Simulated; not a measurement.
**BiPbIO2: single-point calculation**

BiPbIO2 (I4mm, 5 atoms in the cell), computed with DFT PBE, spin-orbit coupling, plane waves, PAW; levels and slopes on a dense k mesh at the converged density.

The structure derives from a Materials Project entry. Figures and captions count atoms from 1; the log counts them from 0 in places.

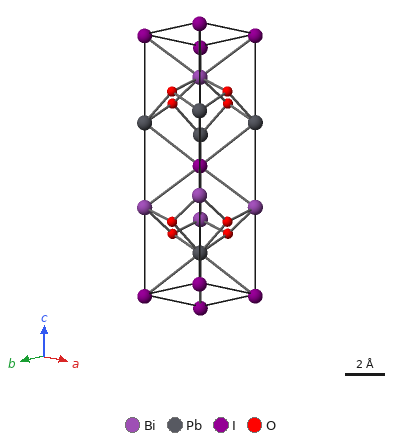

Fig. 1: The structure (ball-and-stick view of the cell 2 times as large as that of the calculation, set on its symmetry axes, seen at an oblique angle).

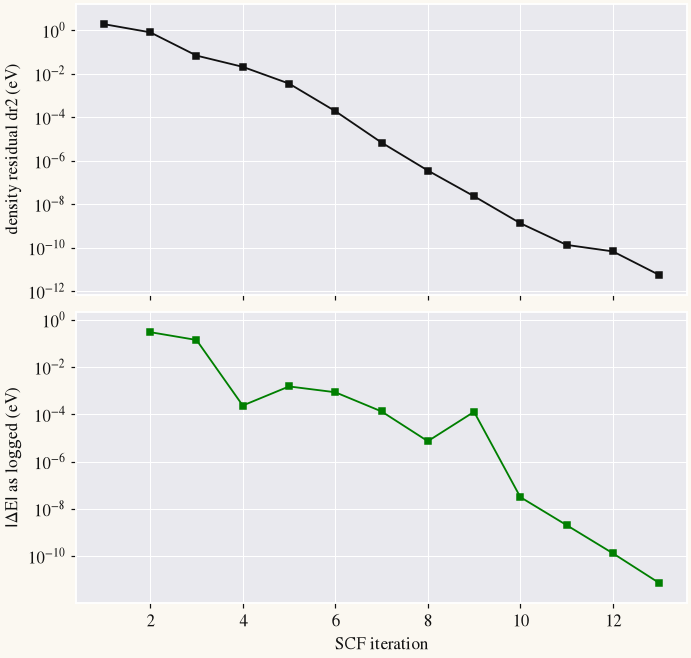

Fig. 2: Convergence of the self-consistent field: density residual dr2 and size of the energy change against the SCF iteration. The residual falls at every step.

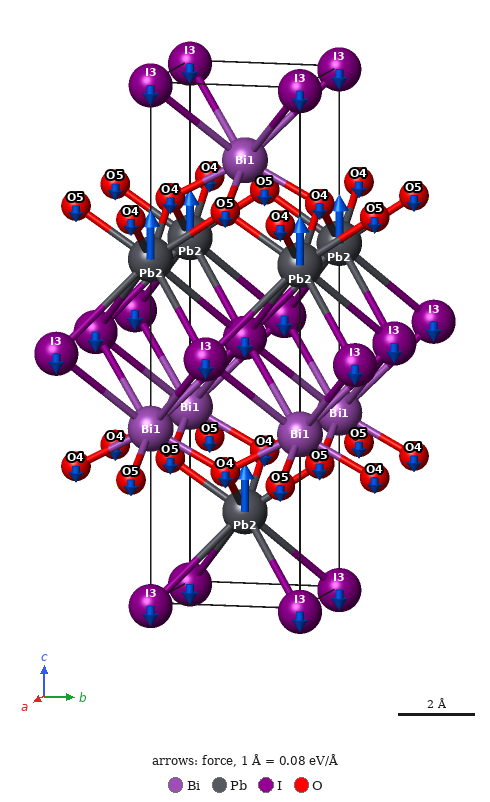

Fig. 3: Forces on the atoms as blue arrows (ball-and-stick view of the cell 2 times as large as that of the calculation, set on its symmetry axes, seen slightly off an axis; bonded neighbours outside the cell are drawn too; atoms are numbered from 1 in the order of the input). The largest act on Pb2 (0.10 eV/Å); I3 (0.04 eV/Å); O4, O5 (0.04 eV/Å). The geometry is not a stationary point of this energy.

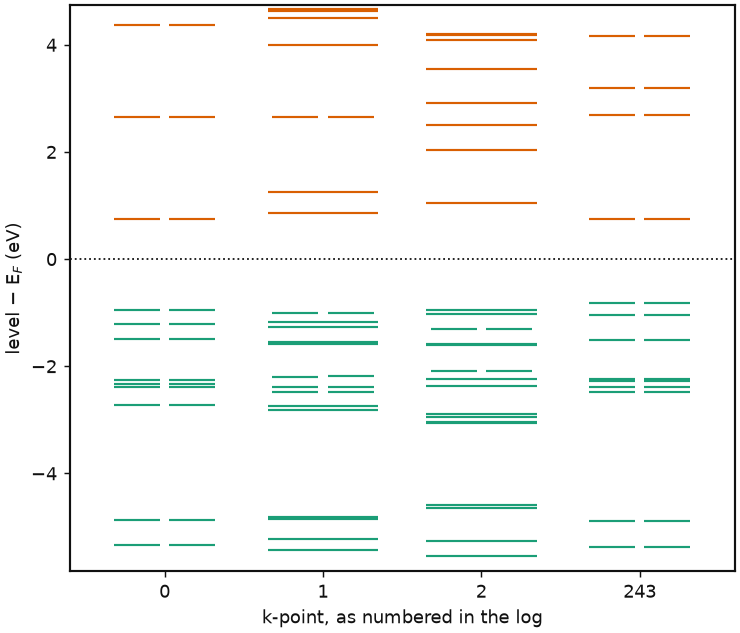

Fig. 4: Kohn–Sham levels near the Fermi level (dotted) at the few k-points that the log prints; levels within 0.02 eV of each other stand side by side. Among these points the highest filled and lowest empty levels are 1.57 eV apart; the gap on the full mesh, 1.30 eV, has an edge at a point that isn't printed.

These pictures come from the run below.

### The input
```yaml
crystal:
  lattice:
    - [-2.036731, 2.036731, 6.94164]
    - [2.036731, -2.036731, 6.94164]
    - [2.036731, 2.036731, -6.94164]
  atoms:
    - { symbol: Bi, position: [0.334222, 0.334222, 0.0] }
    - { symbol: Pb, position: [0.659568, 0.659568, 0.0] }
    - { symbol: I, position: [0.993347, 0.993347, 0.0] }
    - { symbol: O, position: [0.756431, 0.256431, 0.5] }
    - { symbol: O, position: [0.256431, 0.756431, 0.5] }
basis:
  ecutwfc: 420
kpoints:
  mp_grid: { grid: [14, 14, 14] }
hamiltonian:
  xc: pbe
  pseudopotentials: { kind: paw_fr }
scf:
  occupations: { method: gaussian, width: 0.05 }
output:
  forces: true
  eigenvalues: true
  eigenstates:
    nscf_kmesh: { grid: [20, 20, 20] }
    top_band: c12
    de_dk: true
    localisation: true
  stress: true
checkpoint:
  write: ck
  compress: false
  write_wavefunctions: false
  write_every: 100000
magnetization:
  noncollinear: true
  spin_orbit: true
```

Launched with:
```bash
dft run input.yaml --threads 2 --pin off --max-ram 5120MiB --backend cpu --events-out ev --progress --plain --runs-dir out
```

### Output
```
basis.fft_grid_basis auto: the FFT boxes are laid along the combinations [[1, 0, 1], [0, 1, 1], [0, 0, 1]] of the cell's own vectors, 4.073, 4.073 and 7.516 Å long. The dense box has 30×30×54 points. Along the cell's own vectors, as sized, it would have 54×54×54, 3.24 times as many. Of the 8 symmetry operations that the crystal satisfies within crystal.symmetry.tolerance (time reversal apart; of a slab, those that keep its plane) the dense box along the cell's own vectors carries 8, and the one as laid loses 6 of those. basis.fft_grid_basis: typed keeps the cell's own vectors: state it where this run's energies or levels are differenced outside the engine with another run's, or held beside a run that keeps those vectors.
Engine: dft, aarch64-unknown-linux-gnu
Pseudopotentials: kind: paw_fr
Pseudopotential: Bi, paw_fr, valence charge 15, recommended cutoff 420 eV (normal), Bi.paw#standard-fr
Pseudopotential: Pb, paw_fr, valence charge 14, recommended cutoff 420 eV (normal), Pb.paw#standard-fr
Pseudopotential: I, paw_fr, valence charge 17, recommended cutoff 420 eV (normal), I.paw#standard-fr
Pseudopotential: O, paw_fr, valence charge 6, recommended cutoff 420 eV (normal), O.paw#standard-fr
Functional definition: PBE
  parameter kappa = 0.804
  parameter beta = 0.06672455060314922
  exchange = pbe_x(kappa = kappa, mu = beta*pi^2/3)
  correlation = pbe_c(beta = beta)
non-collinear run that drives no moment, with spin-orbit: no starting moment large enough to seed its density (crystal.atoms[].spin), no starting occupations that ask for one, no magnetisation constraint and no magnetic field, so the semilocal B_xc is pinned to zero
Crystal: 5 atoms, lattice volume = 115.183 Å³
Basis set: ecut = 420 eV, 2251 PW (Γ), FFT grids on a1+a3, a2+a3, a3, exchange–correlation on 60×60×108 points (8 copies of the dense FFT grid, shifted against one another)
Bands: 70, of which v1, the nominal top of the filled ones, is band 58 counted from 1 (57 counted from 0)
Symmetry: 8 space group operations + 8 with time reversal
Magnetic group: BNS 107.228 (UNI 888), of the structure as read, at distance tolerance 4.9e-5 Å
k-points: 244 of 2744 (time reversal used)
Projection manifold: j_resolved (fully-relativistic pseudo-atomic orbitals)
Non-local potential: Bi, projectors of the file, l = 0: 2, l = 1: 4, l = 2: 4, l = 3: 4
Non-local potential: Pb, projectors of the file, l = 0: 2, l = 1: 4, l = 2: 4, l = 3: 4
Non-local potential: I, projectors of the file, l = 0: 2, l = 1: 4, l = 2: 4, l = 3: 4
Non-local potential: O, projectors of the file, l = 0: 2, l = 1: 4, l = 2: 2
PAW form: soft (Blöchl's): semilocal exchange-correlation on the pseudo side does not see the compensation charge
PAW one-centre angular grid: Bi, 590 points (default); XC on 96 Gauss nodes
PAW one-centre angular grid: Pb, 590 points (default); XC on 96 Gauss nodes
PAW one-centre angular grid: I, 590 points (default); XC on 96 Gauss nodes
PAW one-centre angular grid: O, 110 points (default); XC on 64 Gauss nodes
Initial density: superposition of atomic densities (chi_scale 0.1, normalization cell, long waves kept (reshape's long-wave potential 0.38 eV rms))
Initial wavefunctions: pseudopotential atomic-orbital guess
Functional: x = pbe(κ = 0.804, μ = 0.2195149727645171), c = pbe(β = 0.06672455060314922)
SCF iter   1: F=—  HF=-33034.577061 eV  |F-HF|=—  |Δ(HF+E_count)|=         —  Δρ=3.53e-2  dr2=1.92e0  dr2_m=0.00e0 (ungated)  ethr=3.10e-3  |M|=0.00e0 ∫|m|=0.00e0 μB  |m|>n=0.0e0 m-floor=0.0e0 τ_xc=0.0e0  β_m=0.30  ⟨swp⟩=8.3  Hψ=90411  notcnv=0  defer=202
preconditioner: auto → Resta (q_TF=auto, 2.433 Å⁻¹)  ε∞=3.4  [insulator: Δε(μ)=1.361 eV  Ē_g=14.670 eV  σ=0.050 eV  W_gap=1.00  n_scr=32 (ndim 8)  ℏωp=23.0 eV  f_vac=0.000  D(μ)=0.00/eV (n_scr^D=0)  ε∞_Penn≈3.4]
spin=Noncollinear: Resta preconditioning applied to the charge; magnetization (m_x, m_y, m_z) channels mix plain (no charge-response kernel on spin).
SCF iter   2: F=—  HF=-33034.275169 eV  |F-HF|=—  |Δ(HF+E_count)|=   3.02e-1  Δρ=2.39e-2  dr2=8.09e-1  dr2_m=0.00e0 (ungated)  ethr=3.10e-3  |M|=0.00e0 ∫|m|=0.00e0 μB  |m|>n=0.0e0 m-floor=0.0e0 τ_xc=0.0e0  β_m=0.58  ⟨swp⟩=2.0  Hψ=21130  notcnv=0  defer=1551
SCF iter   3: F=—  HF=-33034.133786 eV  |F-HF|=—  |Δ(HF+E_count)|=   1.41e-1  Δρ=9.20e-3  dr2=6.88e-2  dr2_m=0.00e0 (ungated)  ethr=1.40e-3  |M|=0.00e0 ∫|m|=0.00e0 μB  |m|>n=0.0e0 m-floor=0.0e0 τ_xc=0.0e0  β_m=0.58  ⟨swp⟩=3.0  Hψ=29773  notcnv=0  defer=1562
SCF iter   4: F=—  HF=-33034.133549 eV  |F-HF|=—  |Δ(HF+E_count)|=   2.36e-4  Δρ=3.80e-3  dr2=2.09e-2  dr2_m=0.00e0 (ungated)  ethr=1.19e-4  |M|=0.00e0 ∫|m|=0.00e0 μB  |m|>n=0.0e0 m-floor=0.0e0 τ_xc=0.0e0  β_m=0.61  ⟨swp⟩=2.3  Hψ=25511  notcnv=0  defer=1653
SCF iter   5: F=—  HF=-33034.135068 eV  |F-HF|=—  |Δ(HF+E_count)|=   1.52e-3  Δρ=1.53e-3  dr2=3.55e-3  dr2_m=0.00e0 (ungated)  ethr=3.61e-5  |M|=0.00e0 ∫|m|=0.00e0 μB  |m|>n=0.0e0 m-floor=0.0e0 τ_xc=0.0e0  β_m=0.75  ⟨swp⟩=2.1  Hψ=18551  notcnv=0  defer=1653
SCF iter   6: F=—  HF=-33034.135931 eV  |F-HF|=—  |Δ(HF+E_count)|=   8.63e-4  Δρ=3.34e-4  dr2=1.92e-4  dr2_m=0.00e0 (ungated)  ethr=6.11e-6  |M|=0.00e0 ∫|m|=0.00e0 μB  |m|>n=0.0e0 m-floor=0.0e0 τ_xc=0.0e0  β_m=0.85  ⟨swp⟩=2.0  Hψ=19793  notcnv=0  defer=1653
SCF iter   7: F=—  HF=-33034.136064 eV  |F-HF|=—  |Δ(HF+E_count)|=   1.33e-4  Δρ=6.72e-5  dr2=6.87e-6  dr2_m=0.00e0 (ungated)  ethr=3.31e-7  |M|=0.00e0 ∫|m|=0.00e0 μB  |m|>n=0.0e0 m-floor=0.0e0 τ_xc=0.0e0  β_m=0.87  ⟨swp⟩=2.0  Hψ=26878  notcnv=0  defer=1653
SCF iter   8: F=—  HF=-33034.136072 eV  |F-HF|=—  |Δ(HF+E_count)|=   7.30e-6  Δρ=1.63e-5  dr2=3.56e-7  dr2_m=0.00e0 (ungated)  ethr=1.18e-8  |M|=0.00e0 ∫|m|=0.00e0 μB  |m|>n=0.0e0 m-floor=0.0e0 τ_xc=0.0e0  β_m=0.91  ⟨swp⟩=2.0  Hψ=29551  notcnv=0  defer=1653
SCF iter   9: F=—  HF=-33034.136200 eV  |F-HF|=—  |Δ(HF+E_count)|=   1.28e-4  Δρ=4.25e-6  dr2=2.33e-8  dr2_m=0.00e0 (ungated)  ethr=6.13e-10  |M|=0.00e0 ∫|m|=0.00e0 μB  |m|>n=0.0e0 m-floor=0.0e0 τ_xc=0.0e0  β_m=0.95  ⟨swp⟩=2.0  Hψ=29583  notcnv=0  defer=1653
SCF iter  10: F=—  HF=-33034.136200 eV  |F-HF|=—  |Δ(HF+E_count)|=   3.13e-8  Δρ=1.12e-6  dr2=1.34e-9  dr2_m=0.00e0 (ungated)  ethr=4.01e-11  |M|=0.00e0 ∫|m|=0.00e0 μB  |m|>n=0.0e0 m-floor=0.0e0 τ_xc=0.0e0  β_m=0.96  ⟨swp⟩=2.0  Hψ=27088  notcnv=0  defer=1653
SCF iter  11: F=—  HF=-33034.136200 eV  |F-HF|=—  |Δ(HF+E_count)|=   2.04e-9  Δρ=3.56e-7  dr2=1.35e-10  dr2_m=0.00e0 (ungated)  ethr=2.31e-12  |M|=0.00e0 ∫|m|=0.00e0 μB  |m|>n=0.0e0 m-floor=0.0e0 τ_xc=0.0e0  β_m=0.97  ⟨swp⟩=2.0  Hψ=29571  notcnv=0  defer=1653
SCF iter  12: F=—  HF=-33034.136200 eV  |F-HF|=—  |Δ(HF+E_count)|=  1.31e-10  Δρ=2.45e-7  dr2=6.78e-11  dr2_m=0.00e0 (ungated)  ethr=1.00e-12  |M|=0.00e0 ∫|m|=0.00e0 μB  |m|>n=0.0e0 m-floor=0.0e0 τ_xc=0.0e0  β_m=0.88  ⟨swp⟩=2.4  Hψ=24414  notcnv=0  defer=1653
SCF iter  13: F=-33034.136200 eV  HF=-33034.136200 eV  |F-HF|=1.46e-11  |Δ(HF+E_count)|=  7.28e-12  Δρ=6.58e-8  dr2=5.61e-12  dr2_m=0.00e0 (ungated)  ethr=1.00e-12  |M|=0.00e0 ∫|m|=0.00e0 μB  |m|>n=0.0e0 m-floor=0.0e0 τ_xc=0.0e0  ⟨swp⟩=15.3  Hψ=114739  notcnv=0
SCF 1 converged in 13 iterations: F = -33034.136200 eV  dr2 = 5.61e-12
  greatest PAW one-centre occupation: 0.998 electrons in one spin orbital (limit 2), on the I atom at site 2 (counted from 0), in its partial waves of l = 2
NSCF: frozen V_eff on 641 k-points
SCF converged after 13 iterations
Magnetization: |M| = 0.0000 μB,  M = (+0.0000, +0.0000, +0.0000) μB
Absolute magnetization: 0.0000 μB (∫|m|)
  site 0: m = (+0.0000, +0.0000, +0.0000) μB, |m| = 0.0000 μB  (R = 0.95 Å)
  site 1: m = (+0.0000, +0.0000, +0.0000) μB, |m| = 0.0000 μB  (R = 1.01 Å)
  site 2: m = (+0.0000, +0.0000, +0.0000) μB, |m| = 0.0000 μB  (R = 1.50 Å)
  site 3: m = (+0.0000, +0.0000, +0.0000) μB, |m| = 0.0000 μB  (R = 0.95 Å)
  site 4: m = (+0.0000, +0.0000, +0.0000) μB, |m| = 0.0000 μB  (R = 0.95 Å)
Free energy (F): -33034.136200 eV
Harris-Foulkes:  -33034.136200 eV  (|F-HF|=1.46e-11)
Internal energy: -33034.136200 eV  (E = F + TS)
E sigma→0 (E₀):  -33034.136200 eV
Fermi energy:    8.723391 eV
--- Per-component energies (eV) ---
  E_band       = -506.633545
  E_kinetic    = 1126.556991
  E_local      = -5192.973533  (includes V_loc(G=0)·N_el)
  E_nonlocal   = 921.730905
  E_hartree    = 2169.816241
  E_xc         = -648.789308
  E_vxc        = -594.388010  (∫ρ·V_xc dr)
  E_paw        = -26284.360718  (= ΣΔE_a)
  E_vpaw       = -1107.197065  (= ΣTr[D̂ρ^β])
  E_aug_tail   = 0.004633  (compensation charges beyond the density's cutoff)
  E_ewald      = -5126.121410
  E_smearing   = -0.000000  (= −TS)
  E_closure    = 0.000000  (closes the sum)
  Σ components = -33034.136200   (vs F -33034.136200, Δ=0.00e0)
--- Forces (eV/Å), atoms counted from 1 ---
  atom   1  Bi    -0.00000000    -0.00000000     0.00942406
  atom   2  Pb    -0.00000000    -0.00000000     0.10451903
  atom   3  I     -0.00000000    -0.00000000    -0.04331409
  atom   4  O      0.00000000     0.00000000    -0.03531437
  atom   5  O     -0.00000000    -0.00000000    -0.03531437
  max |Σ_I F_I| component: 2.64e-7 eV/Å
--- Stress (GPa, compression-positive) ---
        0.158200       0.000000      -0.000000
        0.000000       0.158200       0.000000
       -0.000000       0.000000       0.532778
  P = ⅓ Tr σ = 0.2831 GPa (2.831 kbar)
--- Band table (eV; the first three rows and the last of 244) ---
  k-point 0: bands = ["-36.6271", "-36.6271", "-36.6117", "-36.6117", "-34.9164", "-34.9164", "-34.9100", "-34.9100", "-34.8964", "-34.8964", "-15.8984", "-15.8984", "-15.8925", "-15.8925", "-13.0068", "-13.0068", "-12.9264", "-12.9264", "-12.8831", "-12.8831", "-10.0700", "-10.0700", "-9.1330", "-9.1330", "-8.8596", "-8.8596", "-8.0922", "-8.0922", "-6.3035", "-6.3035", "-6.2994", "-6.2994", "-6.0912", "-6.0912", "-3.6627", "-3.6627", "-0.8654", "-0.8654", "2.1210", "2.1210", "3.3841", "3.3841", "3.8595", "3.8595", "5.9966", "5.9966", "6.3296", "6.3296", "6.3954", "6.3954", "6.4682", "6.4682", "7.2396", "7.2396", "7.5187", "7.5187", "7.7652", "7.7652", "9.4685", "9.4685", "11.3717", "11.3717", "13.0998", "13.0998", "13.6481", "13.6481", "13.8309", "13.8309", "14.3689", "14.3689"]
  k-point 1: bands = ["-36.6271", "-36.6271", "-36.6116", "-36.6116", "-34.9164", "-34.9164", "-34.9100", "-34.9100", "-34.8963", "-34.8963", "-15.9033", "-15.9008", "-15.8913", "-15.8848", "-13.0217", "-12.9898", "-12.9323", "-12.9178", "-12.8899", "-12.8813", "-10.0309", "-10.0287", "-9.1668", "-9.1014", "-8.8556", "-8.8540", "-8.1877", "-8.0479", "-6.3072", "-6.3002", "-6.2987", "-6.2954", "-6.1177", "-6.0642", "-3.6269", "-3.6262", "-0.9002", "-0.8939", "1.9996", "2.0037", "3.2999", "3.4899", "3.8687", "3.9016", "5.8993", "5.9878", "6.2337", "6.2401", "6.3302", "6.3340", "6.5243", "6.5409", "7.1423", "7.1725", "7.4650", "7.5453", "7.7125", "7.7257", "9.5756", "9.9783", "11.3734", "11.3840", "12.7203", "13.2249", "13.3504", "13.3924", "13.6965", "13.9234", "14.4470", "14.4472"]
  k-point 2: bands = ["-36.6271", "-36.6271", "-36.6116", "-36.6116", "-34.9163", "-34.9163", "-34.9100", "-34.9100", "-34.8962", "-34.8962", "-15.9088", "-15.9045", "-15.8874", "-15.8754", "-13.0307", "-12.9783", "-12.9279", "-12.9117", "-12.9012", "-12.8822", "-9.9183", "-9.9158", "-9.2042", "-9.0713", "-8.8486", "-8.8348", "-8.3083", "-8.0628", "-6.3127", "-6.3013", "-6.2871", "-6.2808", "-6.1380", "-6.0452", "-3.5265", "-3.5250", "-1.0162", "-1.0089", "1.7318", "1.7385", "3.1819", "3.4604", "4.0676", "4.1408", "5.6555", "5.6765", "5.7721", "5.8322", "6.3504", "6.4876", "6.6285", "6.6389", "7.1169", "7.1444", "7.4107", "7.4203", "7.7039", "7.7713", "9.7752", "10.7521", "11.2279", "11.6422", "12.2772", "12.8169", "12.9018", "12.9314", "13.7259", "13.8470", "14.5279", "14.6269"]
  k-point 243: bands = ["-36.6271", "-36.6271", "-36.6116", "-36.6116", "-34.9164", "-34.9164", "-34.9100", "-34.9100", "-34.8964", "-34.8964", "-15.8984", "-15.8984", "-15.8925", "-15.8925", "-13.0068", "-13.0068", "-12.9264", "-12.9264", "-12.8831", "-12.8831", "-10.0672", "-10.0672", "-9.1329", "-9.1329", "-8.8592", "-8.8592", "-8.0923", "-8.0923", "-6.3024", "-6.3024", "-6.2993", "-6.2993", "-6.0911", "-6.0911", "-3.7509", "-3.7509", "-0.5766", "-0.5766", "1.7914", "1.7914", "3.3545", "3.3545", "3.8333", "3.8333", "6.2354", "6.2354", "6.3336", "6.3336", "6.4523", "6.4523", "6.4781", "6.4781", "7.2068", "7.2068", "7.6855", "7.6855", "7.8946", "7.8946", "9.4668", "9.4668", "11.4099", "11.4099", "11.9097", "11.9097", "12.8794", "12.8794", "14.1723", "14.1723", "14.2851", "14.2851"]
--- Fermi surface from the table of eigenstates not read: on its mesh, or on one of the eight of every second point, the electrons fill whole bands (an insulator's do; a metal wants a denser output.eigenstates.nscf_kmesh) ---
```

### Summary

```json
{"quantity": "outcome", "value": "converged"}
{"quantity": "space group (tolerance 0.01 Å)", "value": "I4mm (107)"}
{"quantity": "electrons treated", "value": "58"}
{"quantity": "free energy", "value": "−33034.1362 eV"}
{"quantity": "Fermi energy", "value": "8.723 eV"}
{"quantity": "gap on the k-point mesh", "value": "1.30 eV"}
{"quantity": "net moment of the cell", "value": "0.00 μB"}
{"quantity": "integrated absolute moment", "value": "0.00 μB"}
{"quantity": "pressure", "value": "0.28 GPa"}
{"quantity": "largest force (length of the vector)", "value": "0.105 eV/Å"}
{"quantity": "hardware", "value": "2 threads of Arm Neoverse N1, 98 GiB of memory available, shared host"}
{"quantity": "wall time", "value": "39 min (CPU time 77 min)"}
{"quantity": "peak memory", "value": "4.2 GiB"}
```
